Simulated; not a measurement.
**Bilayer T-PbI2: surface electronic structure**

Aim: the bands that angle-resolved photoemission would see on bilayer T-PbI2, and the vacuum level.

Program: an electronic-structure code. Level of theory: DFT, PBEsol, plane-wave PAW, default files, scalar-relativistic, in the first sound run; inputs show where later runs differ. Results are calculated unless marked as measured.

**1. The starting structure**

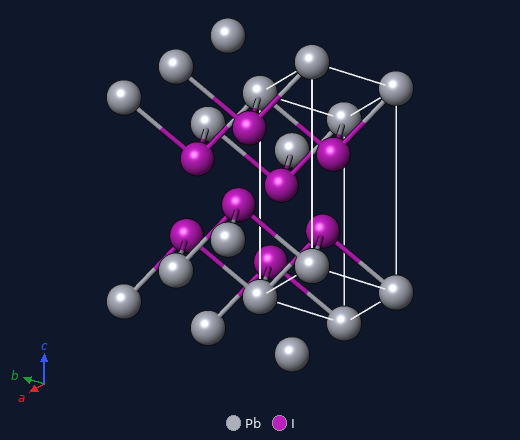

Start, viewed from a free direction; lead light grey, iodine pink. 2×2×1 cells are drawn. Bonds to atoms that aren't drawn are left out. Some periodic images of atoms are drawn too.

As a file:

```cif
data_structure
_symmetry_space_group_name_H-M 'P 1'
_symmetry_Int_Tables_number 1
_cell_length_a 4.5550
_cell_length_b 4.5550
_cell_length_c 6.9770
_cell_angle_alpha 90.000
_cell_angle_beta 90.000
_cell_angle_gamma 120.000
_cell_volume 125.36
loop_
_atom_site_label
_atom_site_type_symbol
_atom_site_fract_x
_atom_site_fract_y
_atom_site_fract_z
_atom_site_occupancy
Pb1 Pb 0.00000 0.00000 0.00000 1
I2 I 0.66667 0.33333 0.73500 1
I3 I 0.33333 0.66667 0.26500 1
```

**2. The crystal that the slab is cut from**

The crystal itself, as given and without relaxation, is the reference for what the surface changes.

input.yaml reads:

```yaml
crystal:
  lattice:
    - [4.555, 0.0, 0.0]
    - [-2.2775, 3.9447457142, 0.0]
    - [0.0, 0.0, 6.977]
  atoms:
    - { symbol: Pb, position: [0.0, 0.0, 0.0] }
    - { symbol: I, position: [0.6666666667, 0.3333333333, 0.735] }
    - { symbol: I, position: [0.3333333333, 0.6666666667, 0.265] }
kpoints:
  mp_grid: { grid: [6, 6, 4] }
scf:
  occupations: { method: fermi_dirac, width: 0.02 }
  n_extra_bands: 12
hamiltonian:
  xc: pbesol
  pseudopotentials: { kind: paw }
output:
  forces: true
  stress: true
  efg: { contact_densities: true }
  dos:
    projected: true
    de: 0.05
    e_range: [-30, 12]
    nscf_kmesh: { grid: [12, 12, 6] }
```

Run with:

```bash
$ dft run input.yaml --threads 4 --pin off --max-ram 12288MiB --backend cpu --events-out ev --progress --plain --runs-dir out
```

Numbers of over 12 decimals in the logs are rounded to 6 here.

The log of the run:

```text
scf.n_extra_bands = 12 over 24 filled bands (N_el = 48.0): the run solves 36 bands
I, Pb: output.efg is read without spin–orbit coupling, which moves field gradients at and beside such atoms by some per cent and up to a factor of two; PAW files take it under magnetization.noncollinear and magnetization.spin_orbit
Engine: dft, x86_64-unknown-linux-gnu
Pseudopotentials: kind: paw
Pseudopotential: Pb, paw, valence charge 14, recommended cutoff 420 eV (normal), Pb.paw
Pseudopotential: I, paw, valence charge 17, recommended cutoff 420 eV (normal), I.paw
Functional definition: PBEsol
  exchange = pbesol_x
  correlation = pbesol_c
Crystal: 3 atoms, lattice volume = 125.365 Å³
Basis set: ecut = 420 eV, 2453 PW (Γ), exchange–correlation on 64×64×96 points (8 copies of the dense FFT grid, shifted against one another)
Bands: 36, of which v1, the nominal top of the filled ones, is band 24 counted from 1 (23 counted from 0)
Symmetry: 12 space group operations
Space group: P-3m1 (ITA 164), of the structure as read, at distance tolerance 5.0e-5 Å
k-points: 24 of 144
Non-local potential: Pb, projectors of the file, l = 0: 2, l = 1: 2, l = 2: 2, l = 3: 2
Non-local potential: I, projectors of the file, l = 0: 2, l = 1: 2, l = 2: 2, l = 3: 2
PAW form: soft (Blöchl's): semilocal exchange-correlation on the pseudo side does not see the compensation charge
PAW frozen core: Pb, regenerated for the run's functional, and the local potential with it (the file was generated under x = pbe(κ = 0.804, μ = 0.219515), c = pbe(β = 0.066725))
PAW frozen core: I, regenerated for the run's functional, and the local potential with it (the file was generated under x = pbe(κ = 0.804, μ = 0.219515), c = pbe(β = 0.066725))
PAW one-centre angular grid: Pb, 590 points (default); XC on 64 Gauss nodes
PAW one-centre angular grid: I, 590 points (default); XC on 64 Gauss nodes
Initial density: superposition of atomic densities (neutral atoms: chi_scale 0, normalization atom), corrected by the library's trained network
Initial wavefunctions: pseudopotential atomic-orbital guess
Functional: x = pbesol(κ = 0.804, μ = 0.123457), c = pbesol(β = 0.046)
SCF iter   1: F=—  HF=-26621.361492 eV  |F-HF|=—  |Δ(HF+E_count)|=         —  Δρ=1.80e-3  dr2=7.68e-3  ethr=1.77e-3  ⟨swp⟩=8.5  Hψ=4754  notcnv=0  defer=20
preconditioner: auto → Resta (q_TF=auto, 2.325 Å⁻¹)  ε∞=2.2  [insulator: Δε(μ)=2.094 eV  Ē_g=16.185 eV  σ=0.020 eV  W_gap=1.00  n_scr=22 (ndim 8)  ℏωp=17.5 eV  f_vac=0.121  D(μ)=0.00/eV (n_scr^D=0)  ε∞_Penn≈2.2]
SCF iter   2: F=—  HF=-26621.357690 eV  |F-HF|=—  |Δ(HF+E_count)|=   3.80e-3  Δρ=1.12e-3  dr2=1.25e-3  ethr=1.60e-5  ⟨swp⟩=2.9  Hψ=1609  notcnv=0  defer=146
SCF iter   3: F=—  HF=-26621.357746 eV  |F-HF|=—  |Δ(HF+E_count)|=   5.62e-5  Δρ=2.99e-4  dr2=8.96e-5  ethr=2.61e-6  ⟨swp⟩=3.0  Hψ=1432  notcnv=0  defer=146
SCF iter   4: F=—  HF=-26621.357777 eV  |F-HF|=—  |Δ(HF+E_count)|=   3.13e-5  Δρ=1.35e-4  dr2=2.09e-5  ethr=1.87e-7  ⟨swp⟩=2.9  Hψ=1285  notcnv=0  defer=146
SCF iter   5: F=—  HF=-26621.357802 eV  |F-HF|=—  |Δ(HF+E_count)|=   2.43e-5  Δρ=1.31e-5  dr2=3.68e-7  ethr=4.35e-8  ⟨swp⟩=2.2  Hψ=1012  notcnv=0  defer=146
SCF iter   6: F=-26621.357802 eV  HF=-26621.357802 eV  |F-HF|=1.28e-8  |Δ(HF+E_count)|=   5.94e-7  Δρ=5.82e-6  dr2=8.72e-8  ethr=2.08e-10  ⟨swp⟩=12.5  Hψ=5036  notcnv=0
SCF 1 converged in 6 iterations: F = -26621.357802 eV  dr2 = 8.72e-8
  greatest PAW one-centre occupation: 0.999 electrons in one spin orbital (limit 2), on the I atom at site 2 (counted from 0), in its partial waves of l = 2
NSCF: frozen V_eff on 100 k-points
SCF converged after 6 iterations
Free energy (F): -26621.357802 eV
Harris-Foulkes:  -26621.357802 eV  (|F-HF|=1.28e-8)
Internal energy: -26621.357802 eV  (E = F + TS)
E sigma→0 (E₀):  -26621.357802 eV
Fermi energy:    6.090292 eV
--- Per-component energies (eV) ---
  E_band       = -875.887343
  E_kinetic    = 664.749753
  E_local      = -5499.346687  (includes V_loc(G=0)·N_el)
  E_nonlocal   = 173.942820
  E_hartree    = 2668.764819
  E_xc         = -473.179577
  E_vxc        = -389.066234  (∫ρ·V_xc dr)
  E_paw        = -19725.490017  (= ΣΔE_a)
  E_vpaw       = -1163.703209  (= ΣTr[D̂ρ^β])
  E_aug_tail   = 0.000071  (compensation charges beyond the density's cutoff)
  E_ewald      = -4431.685384
  E_core_change = 0.886401  (= ΣΔE_core)
  E_smearing   = -0.000000  (= −TS)
  E_closure    = 0.000000  (closes the sum)
  Σ components = -26621.357802   (vs F -26621.357802, Δ=0.00e0)
--- Forces (eV/Å), atoms counted from 1 ---
  atom   1  Pb    -0.00000000     0.00000000     0.00000000
  atom   2  I      0.00000000    -0.00000000    -0.00936409
  atom   3  I      0.00000000     0.00000000     0.00936409
  max |Σ_I F_I| component: 4.63e-18 eV/Å
--- Stress (GPa, compression-positive) ---
        0.009160       0.000000      -0.000000
       -0.000000       0.009160       0.000000
        0.000000       0.000000       0.148065
  P = ⅓ Tr σ = 0.0555 GPa (0.555 kbar)
--- PAW observables at the nuclei: V_zz in 10²¹ V/m², potentials from the cell's mean, atoms counted from 1 ---
  atom   1  Pb V_zz =    +1.720628   η = 0.0000   by run symmetry: allowed
            electrostatic potential = -17474.615663 V   contact ρ = 16512027.273977 e/Å³
  atom   2  I  V_zz =    +0.624367   η = 0.0000   by run symmetry: allowed
            electrostatic potential = -8887.418928 V   contact ρ = 1601688.858562 e/Å³
  atom   3  I  V_zz =    +0.624367   η = 0.0000   by run symmetry: allowed
            electrostatic potential = -8887.418928 V   contact ρ = 1601688.858562 e/Å³
--- Band table (eV; the first three rows and the last of 24) ---
  k-point 0: bands = [... 20 lower, 4.0052, 4.0987, 4.0987, 4.3167, 7.4038, 8.3440, 8.3440, 11.2729, ... 8 higher]
  k-point 1: bands = [... 20 lower, 3.9158, 4.2102, 4.2102, 4.7609, 7.2780, 8.2472, 8.2472, 11.4096, ... 8 higher]
  k-point 2: bands = [... 20 lower, 3.8699, 4.2788, 4.2788, 5.0303, 7.1476, 8.1546, 8.1546, 11.3322, ... 8 higher]
  k-point 23: bands = [... 20 lower, 2.3283, 4.2615, 4.2615, 4.9491, 8.3366, 8.3366, 9.1590, 11.9703, ... 8 higher]
```

It took 3.7 s on 4 threads of Intel Xeon 6975P-C (Granite Rapids), shared host; peak memory 0.62 GiB; 13 s of CPU time.

This step gave:

```
free energy                                    : -26621.3578 eV
Fermi energy                                   : 6.090 eV
symmetry operations                            : 12
pressure                                       : 0.05546 GPa
gap on the k-mesh                              : 2.117 eV
zero of energy                                 : valence-band maximum
share of occupied states in no projected shell : 0.003 of the occupied states in the window
```

Recipe: projected DOS times atomic cross section and asymmetry factor (unpolarised light, 54.7° from the beam), occupied states only, Fermi edge at 77 K, a Lorentzian width of 0.2 eV growing by 0.05 eV per eV of binding energy, and a resolution of 0.6 eV. Curves are cut 10 eV under the photon energy, above any shell that the free atom's threshold puts out of reach, or at the lower edge of the window: 10.4 eV at 21.2 eV, 17.6 eV at 40.8 eV, 17.6 eV at 150 eV, 17.6 eV at 1486.7 eV and 17.6 eV at 5414.7 eV. Matrix elements of the solid and inelastic losses aren't modelled, nor non-dipole terms, which matter above 3 keV.

Share of each shell in the spectrum's area (%), by photon energy:

| shell | 21.2 eV | 40.8 eV | 150 eV | 1486.7 eV | 5414.7 eV |
| --- | --- | --- | --- | --- | --- |
| Pb 6s | 2.7 | 0.1 | 2.5 | 2.0 | 3.7 |
| Pb 6p | 6.5 | 0.6 | 1.2 | 0.9 | 1.6 |
| Pb 5d | 0.0 | 94.7 | 61.9 | 73.6 | 66.9 |
| I 5s | 0.0 | 0.4 | 14.2 | 7.5 | 11.0 |
| I 5p | 90.8 | 4.3 | 20.2 | 16.0 | 16.9 |

(Part 1 of 4 ends here.)

[Logs are printed without paths, hosts, clocks, repeated set-up lines and the standing remarks that a program may print on its own settings, such as how far it seeks lower states.]

[Hosts, paths, dates, database ids (printed as entryN), source tags and the programs' standing remarks are cut or masked in the printed files.]

[Maps of the electrostatic potential energy from the program leave out the sawtooth potential of an applied field or a dipole correction, so their vacuum need not be flat; work functions include it.]
